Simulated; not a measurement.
# Ga₂O₃: zone-centre modes as displacements

Ga₂O₃ (space group C2/m, No. 12). Drawn are three of the zone-centre modes. The arrows give direction and relative size of each atom's displacement. Modes computed with PBE+D3(BJ) by linear response (a plane-wave cutoff of 420 eV and 8 × 8 × 6 k-points), at the computed lattice constants.

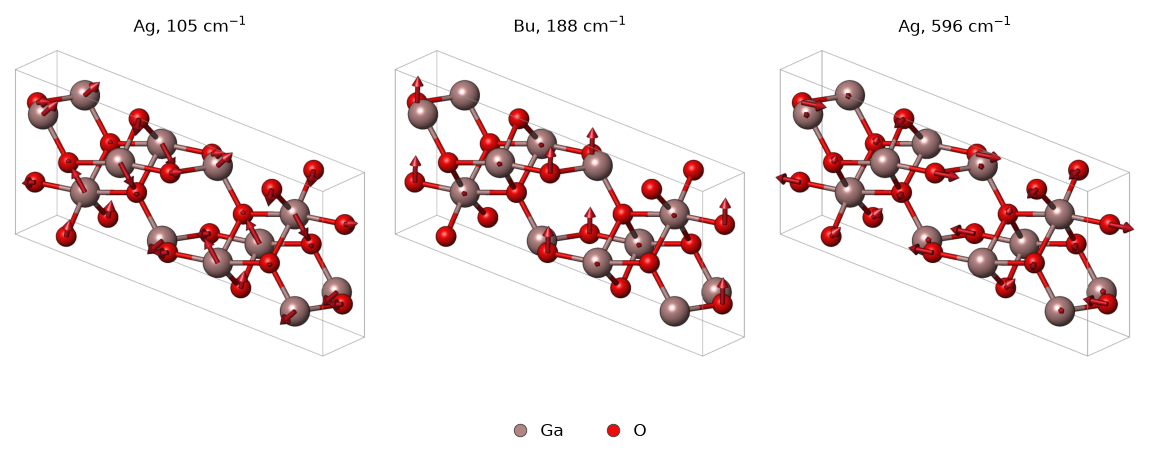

The Ag mode at 105 cm⁻¹: Ga has 90 % of the kinetic energy. The Bu mode at 188 cm⁻¹: O has 85 % of the kinetic energy. The Ag mode at 596 cm⁻¹: O has 88 % of the kinetic energy.

Run time: 39 s on 1 × NVIDIA GB200 (shared by up to 2 runs) with 16 threads of Arm Neoverse V2, shared host (DFPT phonons, PBE+D3(BJ), Ga2O3, 10 atoms, k-mesh 8×8×6, cutoff 420 eV).
